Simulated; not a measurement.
# A wrong correction and its price: P_O in Al₂O₃

P on an O site (P_O) in Al₂O₃ (R3̄c), in a supercell of 80 atoms. The total energies were computed with PBEsol. The same total energies are turned into formation energies twice: with the image charges screened by the host's static dielectric constant, and with no image correction.

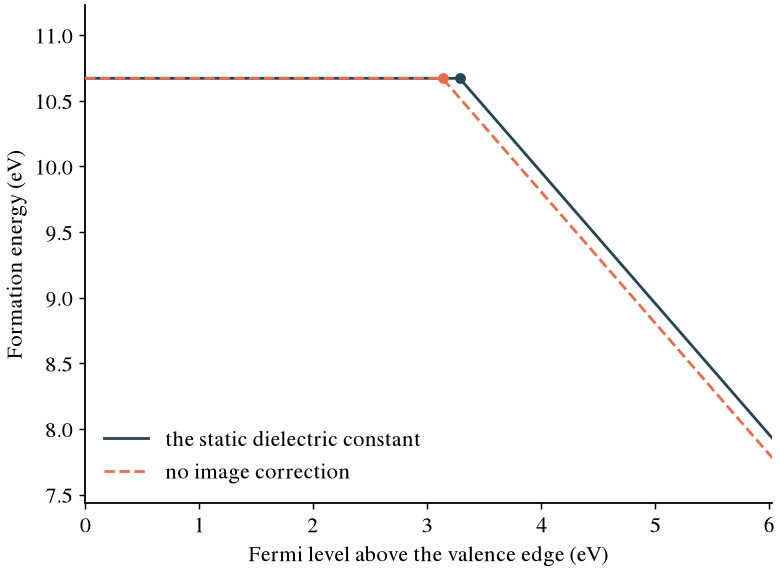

| charge state | static dielectric constant (eV) | no image correction (eV) | difference (eV) |
| --- | --- | --- | --- |
| 0 | 10.67 | 10.67 | 0.00 |
| −1 | 13.96 | 13.81 | −0.15 |

A very large dielectric constant was given, which removes the image correction; the state −1 shifts down by 0.15 eV, while the neutral one stays. ε(0/−1) moves from 3.29 to 3.14 eV above the valence edge. Energies are for the Fermi level at the valence edge, with pure elements as references.

Measured cost of this study's runs, whether or not they are used above, all on 2 threads of Arm Neoverse V2, shared host:

| run | level | formula | atoms | charge | k-mesh | cutoff | wall time |
| --- | --- | --- | --- | --- | --- | --- | --- |
| cell relaxation | PBEsol | Al2O3 | 10 | 0 | 7×7×7 | 420 eV | 21 s |
| DFPT phonons | PBEsol | Al2O3 | 10 | 0 | 6×6×6 | 420 eV | 2.9 min |
| relaxation of atoms | PBEsol | Al32PO47 | 80 | -1 | 1×1×1 | 420 eV | 92 s |
| relaxation of atoms | PBEsol, spin-polarised | Al32PO47 | 80 | 0 | 1×1×1 | 420 eV | 3 min |
| relaxation of atoms | PBEsol | Al2O3 | 10 | 0 | 2×2×2 | 420 eV | 0.99 s |
| SCF, from a saved state | PBEsol | Al32PO47 | 80 | -1 | 1×1×1 | 420 eV | 19 s |
| SCF and fields at the nuclei, from a saved state | PBEsol, spin-polarised | Al32PO47 | 80 | 0 | 1×1×1 | 420 eV | 52 s |
| SCF and bands | PBEsol | Al2O3 | 10 | 0 | 2×2×2 | 420 eV | 4.6 s |
| place-levels (post-processing) | PBEsol | Al32PO47 | 80 | 0 | – | – | 0.13 s |
| place-levels (post-processing) (altered settings) | PBEsol | Al32PO47 | 80 | 0 | – | – | 0.13 s |

Each time is that of one step. Some steps read the files of earlier runs, which need not all be listed here.
